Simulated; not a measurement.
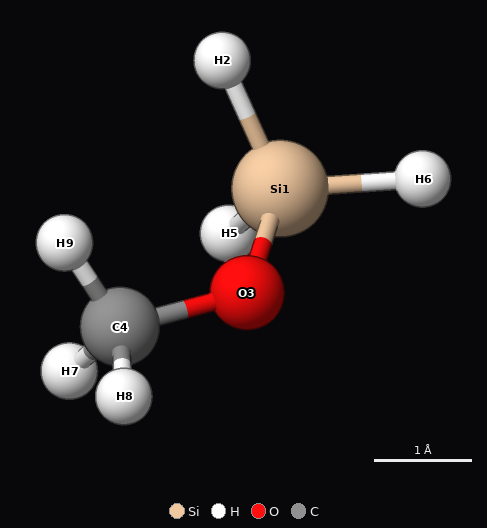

Fig. 1: The starting structure (ball-and-stick view, seen at a tilt; atoms are numbered from 1 in the order of the input).

# CH₆OSi: geometry relaxation

CH₆OSi, computed with RKS PBE0-D4/def2-TZVP.

Figures and captions count atoms from 1; the log counts them from 0 in places.

### The input
```yaml
crystal:
  periodic: [false, false, false]
  atoms:
    - {symbol: Si, position_ang: [-0.427983, 0.189519, 0.307757]}
    - {symbol: H, position_ang: [0.252250, 1.514668, 0.285720]}
    - {symbol: O, position_ang: [-1.848308, 0.275207, 1.127755]}
    - {symbol: C, position_ang: [-2.897180, 1.128755, 0.735371]}
    - {symbol: H, position_ang: [-0.653225, -0.240372, -1.100778]}
    - {symbol: H, position_ang: [0.403114, -0.806326, 1.023928]}
    - {symbol: H, position_ang: [-3.260922, 0.883005, -0.269367]}
    - {symbol: H, position_ang: [-3.720851, 1.005952, 1.440497]}
    - {symbol: H, position_ang: [-2.585695, 2.180048, 0.745779]}
basis:
  gaussian: {orbitals: def2-TZVP}
hamiltonian: {xc: pbe0, dispersion: d4}
relax: {f_tol: 0.005, max_steps: 200}
```

Run on 8 threads of Intel Xeon, 31 GiB of memory available, shared host.

Launch command:
```bash
dft run in.yaml --threads 8 --pin off --events-out ev --progress --plain --max-ram 19148MiB
```

### The program's output
```
Functional definition: PBE0
  name "PBE0"
  cite "Adamo & Barone, J. Chem. Phys. 110, 6158 (1999) doi:10.1063/1.478522"
  cite "Perdew, Burke & Ernzerhof, Phys. Rev. Lett. 77, 3865 (1996) doi:10.1103/PhysRevLett.77.3865"
  parent pbe
  parameter a = 0.25
  parameter kappa = 0.804
  parameter beta = 0.06672455060314922
  exchange = (1 - a)*pbe_x(kappa = kappa, mu = beta*pi^2/3) + a*exact_x
  correlation = pbe_c(beta = beta)
863 factors; their error is unknown
mean field evaluation 1: about -11050.0811 eV, gradient 4.8e1 eV
mean field evaluation 2: about -11044.1690 eV, gradient 7.4e1 eV
mean field evaluation 4: about -11054.4881 eV, gradient 3.2e0 eV
mean field evaluation 8: about -11054.5090 eV, gradient 1.6e-2 eV
mean field evaluation 16: about -11054.5411 eV, gradient 3.5e-5 eV
mean field -11054.54114720 eV, -406.2468941225 hartree, gradient 3.5e-5 eV, S^2 0.000000; 0 other end points of the search recorded, 0 dependent functions left out
the calculation of the forces begins
reference -11054.54117793 eV, -406.2468952517 hartree; 17, 17 occupied and 118, 118 virtual orbitals, 863 factors
relax step   1: F+E_penalty+E_count = -11054.64992696 eV  Δ(F+E_penalty+E_count) = +0.000e0 eV  max|allowed force component| = 5.040e-2 eV/Å  Δτ_max = 0.0000 Å  (25 SCF iters, accepted)
these checks for a lower state are left out or cut short: starts, cluster_reference, orbital_swaps, neighbouring_geometries, increment
863 factors; their error is unknown
mean field -11054.54126527 eV, -406.2468984616 hartree, gradient 1.4e-5 eV, S^2 0.000000; 0 other end points of the search recorded, 0 dependent functions left out
the calculation of the forces begins
reference -11054.54129599 eV, -406.2468995906 hartree; 17, 17 occupied and 118, 118 virtual orbitals, 863 factors
relax step   2: F+E_penalty+E_count = -11054.65004062 eV  Δ(F+E_penalty+E_count) = -1.137e-4 eV  max|allowed force component| = 1.034e-2 eV/Å  Δτ_max = 0.0029 Å  (30 SCF iters, accepted)
these checks for a lower state are left out or cut short: starts, cluster_reference, orbital_swaps, neighbouring_geometries, increment
863 factors; their error is unknown
mean field -11054.54127193 eV, -406.2468987062 hartree, gradient 8.9e-5 eV, S^2 0.000000; 0 other end points of the search recorded, 0 dependent functions left out
the calculation of the forces begins
reference -11054.54130265 eV, -406.2468998352 hartree; 17, 17 occupied and 118, 118 virtual orbitals, 863 factors
relax step   3: F+E_penalty+E_count = -11054.65004938 eV  Δ(F+E_penalty+E_count) = -8.750e-6 eV  max|allowed force component| = 6.062e-3 eV/Å  Δτ_max = 0.0010 Å  (18 SCF iters, accepted)
these checks for a lower state are left out or cut short: starts, cluster_reference, orbital_swaps, neighbouring_geometries, increment
863 factors; their error is unknown
mean field evaluation 32: about -11054.5413 eV, gradient 8.8e-6 eV
mean field -11054.54126886 eV, -406.2468985934 hartree, gradient 8.8e-6 eV, S^2 0.000000; 0 other end points of the search recorded, 0 dependent functions left out
the calculation of the forces begins
reference -11054.54129958 eV, -406.2468997222 hartree; 17, 17 occupied and 118, 118 virtual orbitals, 863 factors
relax step   4: F+E_penalty+E_count = -11054.65004994 eV  Δ(F+E_penalty+E_count) = -5.610e-7 eV  max|allowed force component| = 4.835e-3 eV/Å  Δτ_max = 0.0008 Å  (21 SCF iters, accepted)
```

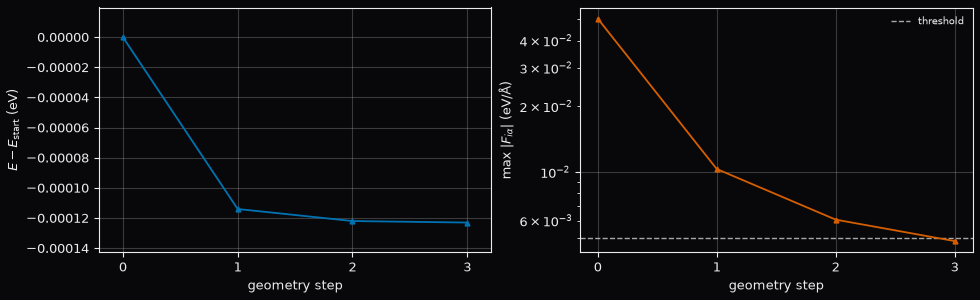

Fig. 2: Progress of the relaxation, step by step (the first geometry is step 0 here and step 1 in the log). The energy falls by next to nothing (0.0 eV) in 3 geometry steps. The largest force component goes from 0.05 to 0.0048 eV/Å. The atoms keep their places after the best rigid fit (all moves are under 0.005 Å).

```
863 factors; their error is unknown
mean field -11054.54126886 eV, -406.2468985934 hartree, gradient 9.5e-6 eV, S^2 0.000000; 1 other end points of the search recorded, 0 dependent functions left out
the calculation of the forces begins
reference -11054.54129958 eV, -406.2468997222 hartree; 17, 17 occupied and 118, 118 virtual orbitals, 863 factors
Total energy: -11054.65008065 eV, -406.2508973531 hartree
Atom 0 at    -0.428916     0.187815     0.310203 Å, force    -0.004077     0.000393     0.002401 eV/Å
Atom 1 at     0.251785     1.513370     0.283911 Å, force     0.000037     0.000360     0.000234 eV/Å
Atom 2 at    -1.849358     0.274900     1.129534 Å, force    -0.002509     0.004835    -0.004247 eV/Å
Atom 3 at    -2.897446     1.129071     0.735332 Å, force     0.001914    -0.001510     0.001066 eV/Å
Atom 4 at    -0.653275    -0.239118    -1.099945 Å, force    -0.000514    -0.000374    -0.000241 eV/Å
Atom 5 at     0.406335    -0.805861     1.022098 Å, force     0.000547    -0.000059    -0.000300 eV/Å
Atom 6 at    -3.259998     0.883611    -0.269948 Å, force     0.002119    -0.000795     0.000827 eV/Å
Atom 7 at    -3.722185     1.006372     1.439221 Å, force     0.001045    -0.000853     0.000012 eV/Å
Atom 8 at    -2.585742     2.180297     0.746256 Å, force     0.001439    -0.001996     0.000248 eV/Å
Dipole moment:    -0.122496     0.155812    -0.116856 e Å
```

### Trajectory as extended XYZ (Å, eV, eV/Å), 4 frames, from step=1 to step=4
```
9
Properties=species:S:1:pos:R:3:forces:R:3 step=1 energy=-11054.64993
Si   -0.4280    0.1895    0.3078   -0.0105  -0.0390   0.0504
H     0.2522    1.5147    0.2857    0.0067   0.0070  -0.0115
O    -1.8483    0.2752    1.1278   -0.0025   0.0065  -0.0056
C    -2.8972    1.1288    0.7354    0.0011   0.0018  -0.0010
H    -0.6532   -0.2404   -1.1008    0.0052   0.0072  -0.0116
H     0.4031   -0.8063    1.0239    0.0014   0.0167  -0.0194
H    -3.2609    0.8830   -0.2694   -0.0012   0.0007  -0.0006
H    -3.7209    1.0060    1.4405    0.0004  -0.0010  -0.0003
H    -2.5857    2.1800    0.7458   -0.0006   0.0001  -0.0004
9
Properties=species:S:1:pos:R:3:forces:R:3 step=2 energy=-11054.65004
Si   -0.4286    0.1878    0.3100   -0.0085  -0.0037   0.0103
H     0.2520    1.5132    0.2834    0.0029   0.0036   0.0028
O    -1.8495    0.2750    1.1288    0.0083  -0.0014  -0.0034
C    -2.8976    1.1290    0.7354   -0.0014   0.0019  -0.0010
H    -0.6522   -0.2381   -1.1004   -0.0013  -0.0043  -0.0023
H     0.4056   -0.8064    1.0231   -0.0018   0.0050  -0.0057
H    -3.2609    0.8833   -0.2695    0.0008   0.0003  -0.0001
H    -3.7218    1.0065    1.4400    0.0003  -0.0005  -0.0002
H    -2.5858    2.1802    0.7459    0.0006  -0.0009  -0.0004
9
Properties=species:S:1:pos:R:3:forces:R:3 step=3 energy=-11054.65005
Si   -0.4288    0.1879    0.3101   -0.0053   0.0008   0.0026
H     0.2521    1.5133    0.2841   -0.0005   0.0001   0.0004
O    -1.8496    0.2750    1.1290    0.0061  -0.0014  -0.0016
C    -2.8976    1.1291    0.7354   -0.0011   0.0015  -0.0011
H    -0.6526   -0.2390   -1.1002   -0.0008  -0.0002   0.0003
H     0.4060   -0.8059    1.0223    0.0008  -0.0003  -0.0002
H    -3.2606    0.8834   -0.2697    0.0004   0.0001  -0.0001
H    -3.7219    1.0065    1.4398    0.0002  -0.0001  -0.0004
H    -2.5857    2.1802    0.7459    0.0002  -0.0004   0.0000
9
Properties=species:S:1:pos:R:3:forces:R:3 step=4 energy=-11054.65005
Si   -0.4289    0.1878    0.3102   -0.0041   0.0004   0.0024
H     0.2518    1.5134    0.2839    0.0000   0.0004   0.0002
O    -1.8494    0.2749    1.1295   -0.0025   0.0048  -0.0042
C    -2.8974    1.1291    0.7353    0.0019  -0.0015   0.0011
H    -0.6533   -0.2391   -1.0999   -0.0005  -0.0004  -0.0002
H     0.4063   -0.8059    1.0221    0.0005  -0.0001  -0.0003
H    -3.2600    0.8836   -0.2699    0.0021  -0.0008   0.0008
H    -3.7222    1.0064    1.4392    0.0010  -0.0009   0.0000
H    -2.5857    2.1803    0.7463    0.0014  -0.0020   0.0002
```

### Results in brief

- outcome: converged
- total energy: −11054.6501 eV
- mean-field energy: −11054.5413 eV
- dispersion energy: −0.1088 eV
- SCF solution under orbital rotations: stable
- largest force (length of the vector) at the end: 0.007 eV/Å
- dipole moment: 1.11 D
- wall time: 2.3 s (CPU time 14 s)
- peak memory: 0.62 GiB
